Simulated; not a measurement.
**AsGaH5N: one molecule under many settings**

How do the results and run time of AsGaH5N respond when the settings are drawn wide?

Computed with an electronic-structure code, Gaussian basis. Level: the settings change from run to run.

### Step 1. The relaxed structure

The structure was relaxed beforehand with PBE0-D4 in a triple-zeta def2 set.

SMILES `N[AsH][GaH2]`, 8 atoms, charge 0, spin multiplicity 1.

Atoms are counted from 1 here; the program's logs count them from 0.

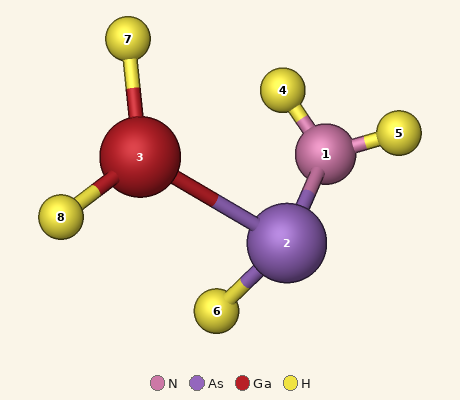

The geometry (nitrogen pink, arsenic purple, gallium red, hydrogen yellow); atoms are numbered from 1 in the order of the file.

Coordinates:

```xyz
8
AsGaH5N
N    -0.40331    1.50805   -0.76234
As   -1.23752    0.09569    0.13562
Ga    0.60843   -1.42088    0.49585
H     0.57934    1.35792   -0.94737
H    -0.87020    1.65701   -1.64689
H    -1.07020    0.63759    1.55672
H     1.88188   -1.29491   -0.42453
H     0.51159   -2.54047    1.59295
```

### Step 2. HF/cc-pVDZ

Options: unrestricted orbitals, the search for lower states set to light.

in.yaml reads:

```yaml
crystal:
  periodic: [false, false, false]
  atoms:
    - {symbol: N, position_ang: [-0.403315, 1.508045, -0.762341]}
    - {symbol: As, position_ang: [-1.237525, 0.095686, 0.135621]}
    - {symbol: Ga, position_ang: [0.608429, -1.420875, 0.495852]}
    - {symbol: H, position_ang: [0.579343, 1.357923, -0.947372]}
    - {symbol: H, position_ang: [-0.870204, 1.657014, -1.646894]}
    - {symbol: H, position_ang: [-1.070201, 0.637589, 1.556719]}
    - {symbol: H, position_ang: [1.881879, -1.294909, -0.424528]}
    - {symbol: H, position_ang: [0.511594, -2.540473, 1.592954]}
basis:
  gaussian: {orbitals: cc-pVDZ}
magnetization: {spin_polarized: true, initial_magnetization: 0}
hamiltonian: {xc: {name: HF}}
scf: {lower_state_search: light}
output: {forces: true}
```

Launch:

```
dft run in.yaml --threads 4 --pin off --events-out ev --progress --plain --max-ram 10444MiB
```

What it wrote:

```text
Functional definition: HF
  name "HF"
  cite "Fock, Z. Phys. 61, 126 (1930) doi:10.1007/BF01340294"
  parent pbe
  exchange = exact_x
  correlation = 0
1001 factors; integrals over basis functions are off by at most 1.4e-3 eV
mean field evaluation 1: about -114686.6868 eV, gradient 1.9e1 eV
mean field evaluation 2: about -114686.6933 eV, gradient 1.9e1 eV
mean field evaluation 4: about -114688.6211 eV, gradient 1.9e0 eV
mean field evaluation 8: about -114688.6539 eV, gradient 1.5e-3 eV
mean field -114688.65387930 eV, -4214.7302913026 hartree, gradient 2.2e-5 eV, S^2 0.000000; 0 other end points of the search recorded, 0 dependent functions left out
the calculation of the forces begins
reference -114688.65387930 eV, -4214.7302913026 hartree; 38, 38 occupied and 55, 55 virtual orbitals, 1001 factors
Total energy: -114688.65387930 eV, -4214.7302913026 hartree
Atom 0 at    -0.403315     1.508045    -0.762341 Å, force     0.075867    -0.051863    -0.298463 eV/Å
Atom 1 at    -1.237525     0.095686     0.135621 Å, force    -0.107258     0.325406     0.306011 eV/Å
Atom 2 at     0.608429    -1.420875     0.495852 Å, force     0.177595    -0.245797    -0.071352 eV/Å
Atom 3 at     0.579343     1.357923    -0.947372 Å, force    -0.299560     0.096570    -0.015932 eV/Å
Atom 4 at    -0.870204     1.657014    -1.646894 Å, force     0.209047    -0.016505     0.203872 eV/Å
Atom 5 at    -1.070201     0.637589     1.556719 Å, force    -0.138594    -0.066519    -0.179072 eV/Å
Atom 6 at     1.881879    -1.294909    -0.424528 Å, force     0.070555    -0.006367    -0.001614 eV/Å
Atom 7 at     0.511594    -2.540473     1.592954 Å, force     0.012348    -0.034925     0.056550 eV/Å
Dipole moment:     0.171416    -0.155837    -0.174012 e Å
```

Wall time 1.6 s (4 threads of Arm Neoverse V1, shared host).

Largest force 0.459 eV/Å, dipole 1.39 D, ⟨S²⟩ 0.000.

### Step 3. B3LYP/aug-cc-pVDZ

Set apart from the defaults: multiplicity 3, atoms shaken by 0.03 Å, a point charge of 0.50 e beside it, high accuracy.

in.yaml reads:

```yaml
crystal:
  periodic: [false, false, false]
  atoms:
    - {symbol: N, position_ang: [-0.411821, 1.525485, -0.786007]}
    - {symbol: As, position_ang: [-1.213845, 0.073595, 0.135085]}
    - {symbol: Ga, position_ang: [0.586166, -1.392489, 0.540384]}
    - {symbol: H, position_ang: [0.599668, 1.412304, -0.925472]}
    - {symbol: H, position_ang: [-0.863023, 1.710903, -1.608389]}
    - {symbol: H, position_ang: [-1.098483, 0.674783, 1.606683]}
    - {symbol: H, position_ang: [1.852387, -1.298605, -0.457173]}
    - {symbol: H, position_ang: [0.494835, -2.515908, 1.535460]}
basis:
  gaussian: {orbitals: aug-cc-pVDZ, point_charges: [{charge: 0.50, position_ang: [5.582, 0.313, 0.947]}]}
magnetization: {spin_polarized: true, initial_magnetization: 2}
hamiltonian: {xc: {name: B3LYP}}
accuracy: high
output: {forces: true}
```

Launched as before.

What it wrote:

```text
Functional definition: B3LYP
  name "B3LYP"
  cite "Stephens, Devlin, Chabalowski & Frisch, J. Phys. Chem. 98, 11623 (1994) doi:10.1021/j100096a001"
  cite "Becke, Phys. Rev. A 38, 3098 (1988) doi:10.1103/PhysRevA.38.3098"
  cite "Lee, Yang & Parr, Phys. Rev. B 37, 785 (1988) doi:10.1103/PhysRevB.37.785"
  cite "Vosko, Wilk & Nusair, Can. J. Phys. 58, 1200 (1980) doi:10.1139/p80-159"
  parameter a0 = 0.2
  parameter ax = 0.72
  parameter ac = 0.81
  exchange = (1 - a0 - ax)*slater_x + ax*b88_x + a0*exact_x
  correlation = (1 - ac)*vwn_rpa_c + ac*lyp_c
2849 factors; integrals over basis functions are off by at most 4.5e-9 eV
mean field evaluation 1: about -114778.2334 eV, gradient 4.7e1 eV
mean field evaluation 2: about -114725.5662 eV, gradient 9.4e1 eV
mean field evaluation 4: about -114787.8769 eV, gradient 5.4e0 eV
mean field evaluation 8: about -114788.2207 eV, gradient 7.3e-1 eV
mean field evaluation 16: about -114788.2323 eV, gradient 1.8e-2 eV
mean field evaluation 32: about -114788.2323 eV, gradient 2.8e-6 eV
mean field -114788.23234576 eV, -4218.3897324481 hartree, gradient 4.7e-8 eV, S^2 2.004122; 5 other end points of the search recorded, 0 dependent functions left out
the calculation of the forces begins
reference -114788.23239426 eV, -4218.3897342305 hartree; 39, 37 occupied and 101, 103 virtual orbitals, 2849 factors
Total energy: -114788.23239426 eV, -4218.3897342305 hartree
Atom 0 at    -0.411821     1.525485    -0.786007 Å, force     1.264078    -0.900570     3.084963 eV/Å
Atom 1 at    -1.213845     0.073595     0.135085 Å, force    -0.578285     1.785527     0.158291 eV/Å
Atom 2 at     0.586166    -1.392489     0.540384 Å, force     2.679711    -0.966759    -0.300264 eV/Å
Atom 3 at     0.599668     1.412304    -0.925472 Å, force    -0.319761     0.103141     0.171073 eV/Å
Atom 4 at    -0.863023     1.710903    -1.608389 Å, force    -1.371932     0.460717    -2.981816 eV/Å
Atom 5 at    -1.098483     0.674783     1.606683 Å, force    -0.307477    -0.174525    -0.635061 eV/Å
Atom 6 at     1.852387    -1.298605    -0.457173 Å, force    -0.709837     0.253572    -0.210212 eV/Å
Atom 7 at     0.494835    -2.515908     1.535460 Å, force    -0.599897    -0.536826     0.705892 eV/Å
Dipole moment:    -0.706347     0.340696    -0.341704 e Å
```

Run time: 22 s. Hardware: 4 threads of Arm Neoverse V1, shared host; peak memory 1.1 GiB.

Largest force 3.453 eV/Å, dipole 4.11 D, ⟨S²⟩ 2.004.

### Step 4. PBE0-DH/cc-pVTZ

Set apart from the defaults: density fitting with cc-pVTZ-jkfit, relativity set to none.

in.yaml reads:

```yaml
crystal:
  periodic: [false, false, false]
  atoms:
    - {symbol: N, position_ang: [-0.403315, 1.508045, -0.762341]}
    - {symbol: As, position_ang: [-1.237525, 0.095686, 0.135621]}
    - {symbol: Ga, position_ang: [0.608429, -1.420875, 0.495852]}
    - {symbol: H, position_ang: [0.579343, 1.357923, -0.947372]}
    - {symbol: H, position_ang: [-0.870204, 1.657014, -1.646894]}
    - {symbol: H, position_ang: [-1.070201, 0.637589, 1.556719]}
    - {symbol: H, position_ang: [1.881879, -1.294909, -0.424528]}
    - {symbol: H, position_ang: [0.511594, -2.540473, 1.592954]}
basis:
  gaussian: {orbitals: cc-pVTZ, fitting: {mean_field: cc-pVTZ-jkfit}}
hamiltonian: {xc: {name: PBE0-DH}, pseudopotentials: {relativity: none}}
```

The command is unchanged.

What it wrote:

```text
Functional definition: PBE0-DH
  name "PBE0-DH"
  cite "Brémond & Adamo, J. Chem. Phys. 135, 024106 (2011) doi:10.1063/1.3604569"
  cite "Perdew, Burke & Ernzerhof, Phys. Rev. Lett. 77, 3865 (1996) doi:10.1103/PhysRevLett.77.3865"
  parameter a = 1/2
  parameter c = 1/8
  exchange = (1 - a)*pbe_x + a*exact_x
  correlation = (1 - c)*pbe_c + c*(mp2_os + mp2_ss)
643 factors; integrals over basis functions are off by at most 7.3e-1 eV
mean field evaluation 1: about -114764.9673 eV, gradient 4.5e1 eV
mean field evaluation 2: about -114764.9662 eV, gradient 4.5e1 eV
mean field evaluation 4: about -114768.6692 eV, gradient 3.7e0 eV
mean field evaluation 8: about -114768.7064 eV, gradient 6.4e-2 eV
mean field evaluation 16: about -114768.7064 eV, gradient 6.0e-6 eV
mean field -114768.70639452 eV, -4217.6721669753 hartree, gradient 2.4e-6 eV, S^2 0.000000; 0 other end points of the search recorded, 0 dependent functions left out
19 core orbitals not correlated: weight in the atoms' cores, before any rotation towards them, 1.000 or more for the frozen orbitals, at most 0.000 for the correlated occupied ones
reference -114768.70641697 eV, -4217.6721678002 hartree; 19, 19 occupied and 148, 148 virtual orbitals, 643 factors
second order -20.27913308 eV of doubles, -0.00000000 eV of singles
Total energy: -114771.24130860 eV, -4217.7653233496 hartree
```

It took 2.9 s on 4 threads of Arm Neoverse V1, shared host.

### Step 5. SVWN5/ANO-RCC-VTZP

Set apart from the defaults: multiplicity 3, the search for lower states set to off.

in.yaml: that of step 4 with these lines changed.

```diff
@@ -12,3 +12,5 @@
 basis:
-  gaussian: {orbitals: cc-pVTZ, fitting: {mean_field: cc-pVTZ-jkfit}}
-hamiltonian: {xc: {name: PBE0-DH}, pseudopotentials: {relativity: none}}
+  gaussian: {orbitals: ANO-RCC-VTZP}
+magnetization: {spin_polarized: true, initial_magnetization: 2}
+hamiltonian: {xc: {name: SVWN5}}
+scf: {lower_state_search: off}
```

Launched as before.

What it wrote:

```text
Functional definition: SVWN5
  name "SVWN5"
  cite "Dirac, Proc. Camb. Phil. Soc. 26, 376 (1930) doi:10.1017/S0305004100016108"
  cite "Slater, Phys. Rev. 81, 385 (1951) doi:10.1103/PhysRev.81.385"
  cite "Vosko, Wilk & Nusair, Can. J. Phys. 58, 1200 (1980) doi:10.1139/p80-159"
  exchange = slater_x
  correlation = vwn5_c
these checks for a lower state are left out or cut short: stability, starts, cluster_reference, orbital_swaps, neighbouring_geometries, increment
1416 factors; their error is unknown
mean field evaluation 1: about -115780.3481 eV, gradient 6.0e1 eV
mean field evaluation 2: about -115691.3261 eV, gradient 1.2e2 eV
mean field evaluation 4: about -115784.8878 eV, gradient 3.1e1 eV
mean field evaluation 8: about -115793.2908 eV, gradient 3.0e0 eV
mean field evaluation 16: about -115793.2990 eV, gradient 4.1e-2 eV
mean field -115793.29897180 eV, -4255.3252496967 hartree, gradient 5.9e-6 eV, S^2 2.001777; 0 other end points of the search recorded, 0 dependent functions left out
reference -115793.29904134 eV, -4255.3252522521 hartree; 39, 37 occupied and 147, 149 virtual orbitals, 1416 factors
Total energy: -115793.29904134 eV, -4255.3252522521 hartree
Relativity: scalar
Checks for a lower state left out: stability, starts, cluster_reference, orbital_swaps, neighbouring_geometries, increment
```

Wall time 3.1 s (4 threads of Arm Neoverse V1, shared host).

⟨S²⟩ 2.002.

### Step 6. r2SCAN0/def2-mTZVPP

This run has D4 dispersion.

in.yaml: that of step 5 with these lines changed.

```diff
@@ -12,5 +12,3 @@
 basis:
-  gaussian: {orbitals: ANO-RCC-VTZP}
-magnetization: {spin_polarized: true, initial_magnetization: 2}
-hamiltonian: {xc: {name: SVWN5}}
-scf: {lower_state_search: off}
+  gaussian: {orbitals: def2-mTZVPP}
+hamiltonian: {xc: {name: r2SCAN0}, dispersion: d4}
```

Launched as before.

What it wrote:

```text
Functional definition: r2SCAN0
  name "r2SCAN0"
  cite "Bursch, Neugebauer, Ehlert & Grimme, J. Chem. Phys. 156, 134105 (2022) doi:10.1063/5.0086040"
  cite "Furness, Kaplan, Ning, Perdew & Sun, J. Phys. Chem. Lett. 11, 8208 (2020) doi:10.1021/acs.jpclett.0c02405"
  cite "Furness, Kaplan, Ning, Perdew & Sun, J. Phys. Chem. Lett. 11, 9248 (2020) doi:10.1021/acs.jpclett.0c03077"
  parent r2scan
  parameter a = 0.25
  parameter k0 = 0.174
  parameter k1 = 0.065
  parameter a1 = 4.9479
  exchange = (1 - a)*r2scan_x(k0 = k0, k1 = k1, a1 = a1) + a*exact_x
  correlation = r2scan_c
1165 factors; integrals over basis functions are off by at most 9.6e-4 eV
mean field evaluation 1: about -114783.6595 eV, gradient 5.1e1 eV
mean field evaluation 2: about -114770.3336 eV, gradient 8.6e1 eV
mean field evaluation 4: about -114788.2521 eV, gradient 2.6e0 eV
mean field evaluation 8: about -114788.3167 eV, gradient 2.6e-1 eV
mean field evaluation 16: about -114788.3169 eV, gradient 8.5e-5 eV
mean field -114788.31685814 eV, -4218.3928382211 hartree, gradient 1.4e-5 eV, S^2 0.000000; 0 other end points of the search recorded, 0 dependent functions left out
reference -114788.31686737 eV, -4218.3928385600 hartree; 38, 38 occupied and 83, 83 virtual orbitals, 1165 factors
Total energy: -114788.36296932 eV, -4218.3945327755 hartree
```

It took 2.8 s on 4 threads of Arm Neoverse V1, shared host.

[end of part 1 of 2]
